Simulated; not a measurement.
# C4H6Te: one molecule under many settings

How do the results and run time of C4H6Te respond when the settings are drawn wide?

The runs use an electronic-structure code, Gaussian basis; the settings change from run to run.

### 1 The geometry

The geometry comes from an earlier relaxation with PBE0-D4 in a triple-zeta def2 set; it is a stationary point, not always the lowest conformer. Te takes a core potential in def2 sets; no spin-orbit term is included.

SMILES `C=C[Te]C=C`, 11 atoms, charge 0, spin multiplicity 1.

Atoms are counted from 1 here; the program's logs count them from 0.

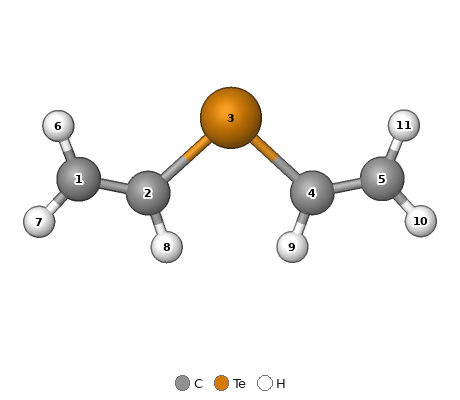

The structure; carbon grey, tellurium orange, hydrogen white; atoms are numbered from 1 in the order of the file.

### 2 B2PLYP/def2-TZVPD

This run has charge +1, multiplicity 2, coordinates scaled by 0.92, a grid of angular degree 23.

Contents of in.yaml:

```yaml
crystal:
  periodic: [false, false, false]
  atoms:
    - {symbol: C, position_ang: [0.919974, 2.432641, -0.054516]}
    - {symbol: C, position_ang: [0.408354, 1.334535, -0.191961]}
    - {symbol: Te, position_ang: [0.693470, -0.177316, 0.954617]}
    - {symbol: C, position_ang: [-0.510790, -1.318885, -0.008762]}
    - {symbol: C, position_ang: [-0.779371, -2.471435, 0.284455]}
    - {symbol: H, position_ang: [1.547663, 2.649240, 0.690494]}
    - {symbol: H, position_ang: [0.721698, 3.167955, -0.699704]}
    - {symbol: H, position_ang: [-0.217086, 1.149438, -0.949452]}
    - {symbol: H, position_ang: [-0.920361, -0.882806, -0.809576]}
    - {symbol: H, position_ang: [-1.415312, -3.000870, -0.273715]}
    - {symbol: H, position_ang: [-0.388071, -2.934845, 1.076977]}
basis:
  gaussian: {orbitals: def2-TZVPD, final_grid: {core_spheres: 8, valence_spheres: 7, degree: 23}}
total_charge: 1
magnetization: {spin_polarized: true, initial_magnetization: 1}
hamiltonian: {xc: {name: B2PLYP}}
```

On the command line:

```console
dft run in.yaml --threads 4 --pin off --events-out ev --progress --plain --max-ram 10444MiB
```

Standard output:

```text
Functional definition: B2PLYP
  name "B2PLYP"
  cite "Grimme, J. Chem. Phys. 124, 034108 (2006) doi:10.1063/1.2148954"
  cite "Becke, Phys. Rev. A 38, 3098 (1988) doi:10.1103/PhysRevA.38.3098"
  cite "Lee, Yang & Parr, Phys. Rev. B 37, 785 (1988) doi:10.1103/PhysRevB.37.785"
  parameter a = 0.53
  parameter c = 0.27
  exchange = (1 - a)*b88_x + a*exact_x
  correlation = (1 - c)*lyp_c + c*(mp2_os + mp2_ss)
1912 factors; integrals over basis functions are off by at most 8.2e-4 eV
mean field evaluation 1: about -11492.5958 eV, gradient 6.2e1 eV
mean field evaluation 2: about -11492.6305 eV, gradient 6.2e1 eV
mean field evaluation 4: about -11510.6283 eV, gradient 7.8e0 eV
mean field evaluation 8: about -11510.9240 eV, gradient 4.5e-1 eV
mean field evaluation 16: about -11510.9282 eV, gradient 2.4e-3 eV
mean field -11510.92816481 eV, -423.0188076693 hartree, gradient 7.7e-6 eV, S^2 0.777756; 0 other end points of the search recorded, 0 dependent functions left out
8 core orbitals not correlated: weight in the atoms' cores, before any rotation towards them, 1.000 or more for the frozen orbitals, at most 0.000 for the correlated occupied ones
reference -11510.92834302 eV, -423.0188142187 hartree; 19, 18 occupied and 234, 235 virtual orbitals, 1912 factors
second order -34.20074821 eV of doubles, -0.00000000 eV of singles
Total energy: -11520.16254504 eV, -423.3581648836 hartree
```

It took 14 s on 4 threads of Arm Neoverse V1, shared host; peak memory 1.1 GiB.

⟨S²⟩ 0.778.

### 3 SVWN5/x2c-TZVPPall

Contents of in.yaml:

```yaml
crystal:
  periodic: [false, false, false]
  atoms:
    - {symbol: C, position_ang: [0.999972, 2.644175, -0.059256]}
    - {symbol: C, position_ang: [0.443863, 1.450582, -0.208653]}
    - {symbol: Te, position_ang: [0.753772, -0.192735, 1.037627]}
    - {symbol: C, position_ang: [-0.555206, -1.433570, -0.009524]}
    - {symbol: C, position_ang: [-0.847143, -2.686342, 0.309190]}
    - {symbol: H, position_ang: [1.682243, 2.879608, 0.750537]}
    - {symbol: H, position_ang: [0.784454, 3.443430, -0.760547]}
    - {symbol: H, position_ang: [-0.235963, 1.249389, -1.032013]}
    - {symbol: H, position_ang: [-1.000393, -0.959572, -0.879973]}
    - {symbol: H, position_ang: [-1.538383, -3.261815, -0.297516]}
    - {symbol: H, position_ang: [-0.421817, -3.190049, 1.170627]}
basis:
  gaussian: {orbitals: x2c-TZVPPall}
hamiltonian: {xc: {name: SVWN5}}
output: {forces: true}
```

The command is unchanged.

Standard output:

```text
Functional definition: SVWN5
  name "SVWN5"
  cite "Dirac, Proc. Camb. Phil. Soc. 26, 376 (1930) doi:10.1017/S0305004100016108"
  cite "Slater, Phys. Rev. 81, 385 (1951) doi:10.1103/PhysRev.81.385"
  cite "Vosko, Wilk & Nusair, Can. J. Phys. 58, 1200 (1980) doi:10.1139/p80-159"
  exchange = slater_x
  correlation = vwn5_c
1575 factors; their error is unknown
mean field evaluation 1: about -188872.4510 eV, gradient 1.2e2 eV
mean field evaluation 2: about -188716.5550 eV, gradient 2.5e2 eV
mean field evaluation 4: about -188905.9057 eV, gradient 2.1e1 eV
mean field evaluation 8: about -188907.0914 eV, gradient 1.0e-1 eV
mean field evaluation 16: about -188907.0565 eV, gradient 4.4e-3 eV
mean field -188907.05654109 eV, -6942.2062820832 hartree, gradient 6.6e-6 eV, S^2 0.000000; 0 other end points of the search recorded, 0 dependent functions left out
the calculation of the forces begins
reference -188907.05658008 eV, -6942.2062835161 hartree; 41, 41 occupied and 227, 227 virtual orbitals, 1575 factors
Total energy: -188907.05658008 eV, -6942.2062835161 hartree
Relativity: scalar
Atom 0 at     0.999972     2.644175    -0.059256 Å, force    -0.077068    -0.220648     0.005896 eV/Å
Atom 1 at     0.443863     1.450582    -0.208653 Å, force     0.198618    -0.104146     0.322163 eV/Å
Atom 2 at     0.753772    -0.192735     1.037627 Å, force    -0.161004     0.040423    -0.227904 eV/Å
Atom 3 at    -0.555206    -1.433570    -0.009524 Å, force     0.233924    -0.001909     0.315301 eV/Å
Atom 4 at    -0.847143    -2.686342     0.309190 Å, force     0.075565     0.219723    -0.024745 eV/Å
Atom 5 at     1.682243     2.879608     0.750537 Å, force     0.196217     0.060392     0.237643 eV/Å
Atom 6 at     0.784454     3.443430    -0.760547 Å, force    -0.070946     0.210133    -0.204795 eV/Å
Atom 7 at    -0.235963     1.249389    -1.032013 Å, force    -0.224859    -0.134862    -0.235033 eV/Å
Atom 8 at    -1.000393    -0.959572    -0.879973 Å, force    -0.103519     0.214250    -0.259787 eV/Å
Atom 9 at    -1.538383    -3.261815    -0.297516 Å, force    -0.194208    -0.144745    -0.179956 eV/Å
Atom 10 at    -0.421817    -3.190049     1.170627 Å, force     0.127281    -0.138610     0.251215 eV/Å
Dipole moment:    -0.066196     0.016310    -0.095865 e Å
```

Wall time 2.8 s (4 threads of Arm Neoverse V1, shared host); peak memory 0.38 GiB.

Largest force 0.393 eV/Å, dipole 0.57 D.

### 4 HSE06/def2-TZVPP

This run has atoms shaken by 0.08 Å, density fitting with def2-universal-jkfit, finite nuclei, D4 dispersion.

Contents of in.yaml:

```yaml
crystal:
  periodic: [false, false, false]
  atoms:
    - {symbol: C, position_ang: [0.996321, 2.636959, -0.095524]}
    - {symbol: C, position_ang: [0.443457, 1.360378, -0.284632]}
    - {symbol: Te, position_ang: [0.780101, -0.278054, 1.023905]}
    - {symbol: C, position_ang: [-0.592611, -1.342283, -0.158783]}
    - {symbol: C, position_ang: [-0.887101, -2.991488, 0.207408]}
    - {symbol: H, position_ang: [1.815406, 2.985698, 0.911409]}
    - {symbol: H, position_ang: [0.828899, 3.519335, -0.719496]}
    - {symbol: H, position_ang: [-0.312600, 1.366102, -0.963699]}
    - {symbol: H, position_ang: [-0.849933, -0.946667, -0.850945]}
    - {symbol: H, position_ang: [-1.607610, -3.265741, -0.389299]}
    - {symbol: H, position_ang: [-0.403363, -3.337887, 1.160102]}
basis:
  gaussian: {orbitals: def2-TZVPP, fitting: {mean_field: def2-universal-jkfit}, nuclear_model: gaussian}
hamiltonian: {xc: {name: HSE06}, dispersion: d4}
```

The command is unchanged.

Standard output:

```text
Functional definition: HSE06
  name "HSE06"
  cite "Heyd, Scuseria & Ernzerhof, J. Chem. Phys. 118, 8207 (2003) doi:10.1063/1.1564060"
  cite "Krukau, Vydrov, Izmaylov & Scuseria, J. Chem. Phys. 125, 224106 (2006) doi:10.1063/1.2404663"
  cite "Heyd & Scuseria, J. Chem. Phys. 120, 7274 (2004) doi:10.1063/1.1668634"
  cite "Ernzerhof & Perdew, J. Chem. Phys. 109, 3313 (1998) doi:10.1063/1.476928"
  cite "Perdew, Burke & Ernzerhof, Phys. Rev. Lett. 77, 3865 (1996) doi:10.1103/PhysRevLett.77.3865"
  parent pbe
  parameter a = 0.25
  parameter omega = 0.11/bohr
  # The whole range is PBE's own exchange, as in plane waves. The composition of these papers is wPBEh.
  exchange = pbe_x - a*pbe_x_sr(omega) + a*exact_x_sr(omega)
  correlation = pbe_c
626 factors; integrals over basis functions are off by at most 1.1e0 eV
626 factors; integrals over basis functions are off by at most 1.8e-7 eV
mean field evaluation 1: about -11500.6246 eV, gradient 9.4e1 eV
mean field evaluation 2: about -11333.3951 eV, gradient 2.0e2 eV
mean field evaluation 4: about -11524.8831 eV, gradient 3.5e1 eV
mean field evaluation 8: about -11527.8606 eV, gradient 3.2e-1 eV
mean field evaluation 16: about -11527.8581 eV, gradient 8.9e-4 eV
mean field -11527.85811405 eV, -423.6409718286 hartree, gradient 3.3e-5 eV, S^2 0.000000; 0 other end points of the search recorded, 0 dependent functions left out
reference -11527.85815872 eV, -423.6409734701 hartree; 27, 27 occupied and 231, 231 virtual orbitals, 626 factors
Total energy: -11528.06374210 eV, -423.6485285199 hartree
```

It took 3.5 s on 4 threads of Arm Neoverse V1, shared host; peak memory 0.66 GiB.

### 5 BHLYP/STO-3G

Options: atoms shaken by 0.08 Å, D3(BJ) dispersion.

Contents of in.yaml:

```yaml
crystal:
  periodic: [false, false, false]
  atoms:
    - {symbol: C, position_ang: [0.821445, 2.514452, -0.092234]}
    - {symbol: C, position_ang: [0.496074, 1.387898, -0.225756]}
    - {symbol: Te, position_ang: [0.858721, -0.101455, 0.992509]}
    - {symbol: C, position_ang: [-0.579446, -1.470454, -0.055436]}
    - {symbol: C, position_ang: [-1.026022, -2.695679, 0.426450]}
    - {symbol: H, position_ang: [1.667334, 2.849017, 0.782886]}
    - {symbol: H, position_ang: [0.830645, 3.497229, -0.819105]}
    - {symbol: H, position_ang: [-0.259296, 1.341006, -0.816251]}
    - {symbol: H, position_ang: [-1.035682, -0.870630, -0.873564]}
    - {symbol: H, position_ang: [-1.546426, -3.180829, -0.357534]}
    - {symbol: H, position_ang: [-0.538053, -3.238471, 1.203918]}
basis:
  gaussian: {orbitals: STO-3G}
hamiltonian: {xc: {name: BHLYP}, dispersion: d3bj}
```

The command is unchanged.

Standard output:

```text
Functional definition: BHLYP
  name "BHLYP"
  cite "Becke, J. Chem. Phys. 98, 1372 (1993) doi:10.1063/1.464304"
  cite "Becke, Phys. Rev. A 38, 3098 (1988) doi:10.1103/PhysRevA.38.3098"
  cite "Lee, Yang & Parr, Phys. Rev. B 37, 785 (1988) doi:10.1103/PhysRevB.37.785"
  parameter a = 0.5
  exchange = (1 - a)*b88_x + a*exact_x
  correlation = lyp_c
651 factors; integrals over basis functions are off by at most 3.3e-5 eV
mean field evaluation 1: about -182404.6486 eV, gradient 1.2e1 eV
mean field evaluation 2: about -182404.7701 eV, gradient 1.3e1 eV
mean field evaluation 4: about -182405.2548 eV, gradient 7.2e-1 eV
mean field evaluation 8: about -182405.2266 eV, gradient 9.9e-3 eV
mean field -182405.22664458 eV, -6703.2684404851 hartree, gradient 1.6e-5 eV, S^2 0.000000; 0 other end points of the search recorded, 0 dependent functions left out
reference -182405.22679206 eV, -6703.2684459048 hartree; 41, 41 occupied and 12, 12 virtual orbitals, 651 factors
Total energy: -182405.63399948 eV, -6703.2834105014 hartree
```

It took 0.7 s on 4 threads of Arm Neoverse V1, shared host.

### 6 MP2/def2-TZVP

Set apart from the defaults: relativity set to none.

Contents of in.yaml:

```yaml
crystal:
  periodic: [false, false, false]
  atoms:
    - {symbol: C, position_ang: [0.999972, 2.644175, -0.059256]}
    - {symbol: C, position_ang: [0.443863, 1.450582, -0.208653]}
    - {symbol: Te, position_ang: [0.753772, -0.192735, 1.037627]}
    - {symbol: C, position_ang: [-0.555206, -1.433570, -0.009524]}
    - {symbol: C, position_ang: [-0.847143, -2.686342, 0.309190]}
    - {symbol: H, position_ang: [1.682243, 2.879608, 0.750537]}
    - {symbol: H, position_ang: [0.784454, 3.443430, -0.760547]}
    - {symbol: H, position_ang: [-0.235963, 1.249389, -1.032013]}
    - {symbol: H, position_ang: [-1.000393, -0.959572, -0.879973]}
    - {symbol: H, position_ang: [-1.538383, -3.261815, -0.297516]}
    - {symbol: H, position_ang: [-0.421817, -3.190049, 1.170627]}
basis:
  gaussian: {orbitals: def2-TZVP}
hamiltonian: {xc: {name: HF}, pseudopotentials: {relativity: none}}
correlation: {method: mp2}
```

Launched as before.

Standard output:

```text
Functional definition: HF
  name "HF"
  cite "Fock, Z. Phys. 61, 126 (1930) doi:10.1007/BF01340294"
  parent pbe
  exchange = exact_x
  correlation = 0
1566 factors; integrals over basis functions are off by at most 1.1e-3 eV
mean field evaluation 1: about -11477.5360 eV, gradient 3.7e1 eV
mean field evaluation 2: about -11477.8307 eV, gradient 3.7e1 eV
mean field evaluation 4: about -11481.8464 eV, gradient 3.9e0 eV
mean field evaluation 8: about -11481.9309 eV, gradient 3.5e-1 eV
mean field evaluation 16: about -11481.9325 eV, gradient 1.8e-6 eV
mean field -11481.93254814 eV, -421.9532384107 hartree, gradient 1.8e-6 eV, S^2 0.000000; 0 other end points of the search recorded, 0 dependent functions left out
8 core orbitals not correlated: weight in the atoms' cores, before any rotation towards them, 1.000 or more for the frozen orbitals, at most 0.000 for the correlated occupied ones
reference -11481.93254814 eV, -421.9532384107 hartree; 19, 19 occupied and 183, 183 virtual orbitals, 1566 factors
second order -29.92834067 eV of doubles, -0.00000000 eV of singles
Total energy: -11511.86088880 eV, -423.0530846439 hartree
```

Run time: 3.4 s. Hardware: 4 threads of Arm Neoverse V1, shared host; peak memory 0.5 GiB.

[end of part 1 of 2]
